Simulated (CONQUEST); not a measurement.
**C: 7 runs along one coordinate**

System: C (8 atoms in the cell).
Method: Kohn-Sham DFT of a periodic cell, LDA, PseudoDojo NC LDA, no spin polarisation (CONQUEST 1.3).

The 7 runs differ only in the geometry, by an even scaling of the cell at fixed fractional positions. The structure derives from an entry of the Crystallography Open Database.

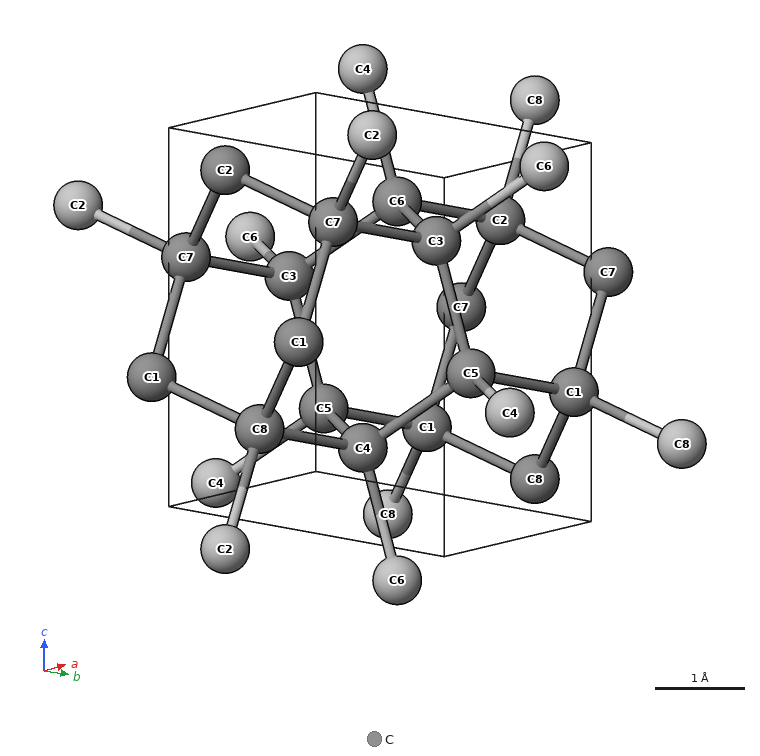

Figure 1. The structure of run 4 (ball-and-stick view of the cell of the calculation, seen at an oblique angle; neighbours outside the cell are drawn fainter; atoms are numbered from 1 in the order of the input).

### Input of run 4
```
IO.Title C
IO.Coordinates coords.dat
IO.FractionalAtomicCoords T
IO.Iprint 2
IO.Iprint_init 1
General.NumberOfSpecies 1
General.PseudopotentialType hamann
AtomMove.TypeOfRun static
AtomMove.FullStress T
Grid.PointsAlongX 24
Grid.PointsAlongY 40
Grid.PointsAlongZ 48
DM.SolutionMethod diagon
Diag.MPMesh T
Diag.GammaCentred T
Diag.MPMeshX 6
Diag.MPMeshY 4
Diag.MPMeshZ 4
Diag.kT 0.00183747
minE.SCTolerance 1e-6
SC.MaxIters 100
IO.AtomChargeOutput T
%block ChemicalSpeciesLabel
1 12.010 C
%endblock
```

Command:
```bash
Conquest
```

Lattice vectors (Å) and fractional positions of run 4:
```
   2.522100    0.000000    0.000000
   0.000000    4.118600    0.000000
   0.000000    0.000000    4.368405
C   0.000000  0.937500  0.333333
C   0.500000  0.937500  0.833333
C   0.000000  0.437500  0.666667
C   0.500000  0.437500  0.166667
C   0.000000  0.562500  0.333333
C   0.500000  0.562500  0.833333
C   0.000000  0.062500  0.666667
C   0.500000  0.062500  0.166667
```

Run 3 has the same physical settings and fractional positions; its lattice vectors (Å) are:
```
   2.505173    0.000000    0.000000
   0.000000    4.090958    0.000000
   0.000000    0.000000    4.339086
```

### Results, with one run withheld

| run | volume per atom (Å³) | free energy per atom, from the lowest run given (meV) | pressure (GPa) | gap on the mesh (eV) |
| --- | --- | --- | --- | --- |
| 1 | 5.332 | 21.67 | 26.23 | 3.07 |
| 2 | 5.445 | 7.05 | 15.31 | 3.14 |
| 3 | 5.559 | ? | ? | ? |
| 4 | 5.672 | 0.00 | −4.50 | 3.26 |
| 5 | 5.786 | 6.18 | −12.91 | 3.31 |
| 6 | 5.899 | 17.94 | −20.40 | 3.37 |
| 7 | 6.012 | 34.88 | −27.51 | 3.42 |

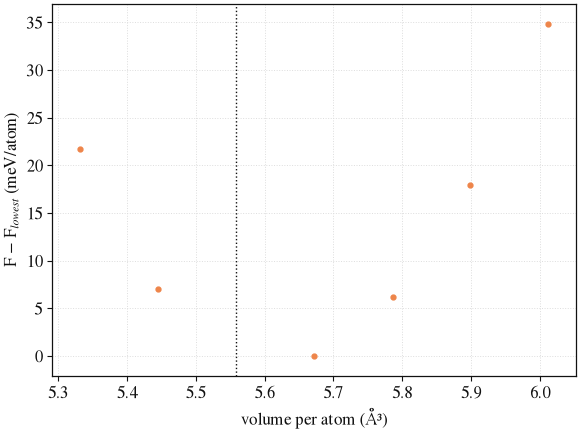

Figure 2. Free energy per atom of the runs given; the dotted line marks run 3.

Fit the runs given and predict run 3.

A cubic polynomial in V^(−2/3) (the Birch–Murnaghan form), fitted to the 6 runs given, misses them by at most 0.04 meV per atom. With x = V^(−2/3) − 0.31403 Å⁻², it reads F = 0.28726 − 889.62 x + 1.8083e+05 x² − 18035 x³ (meV per atom). At run 3 it gives 0.05 meV per atom, and the run itself gives −0.02. The slope of the fit gives a pressure −dF/dV of 4.81 GPa there, and the run prints 4.83 GPa. The fit has its minimum at 5.616 Å³ per atom, where V d²F/dV² gives 459 GPa. Cell shape and fractional positions are held, so this is the stiffness under even scaling; the relaxed bulk modulus wasn't computed. The gap on the mesh goes, without turning, from 3.07 eV in run 1 to 3.42 eV in run 7; run 3 has 3.20 eV. These are gaps of this functional on this mesh, which can miss the band edges; they aren't the measured gap.

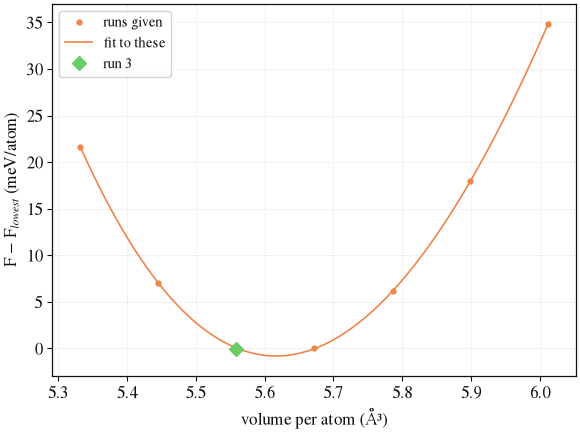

Figure 3. The fit and the withheld run.

### Some lines of the output (run 3)
```
[...]
      Using Fermi-Dirac smearing
          DFT Total Energy                 :       -48.181882912290668 Ha
          DFT Total Energy                 :       -48.205253317615352 Ha
          DFT Total Energy                 :       -48.208704141658600 Ha
          DFT Total Energy                 :       -48.208711326204345 Ha
          DFT Total Energy                 :       -48.208711329976218 Ha
          DFT Total Energy                 :       -48.208711330139799 Ha
      |* DFT total energy        =       -48.208711330139799 Ha
    force: Average pressure:      4.83026733 GPa
```

Notes: With a small basis of atomic orbitals these values can differ much from converged plane-wave results.

Timing: 7 timed runs behind this (LDA equation of state) needed 60 to 73 s of wall time each (median 67 s), on one thread of Intel Xeon Platinum 8488C (Sapphire Rapids). The hosts were shared, so the times are rough.
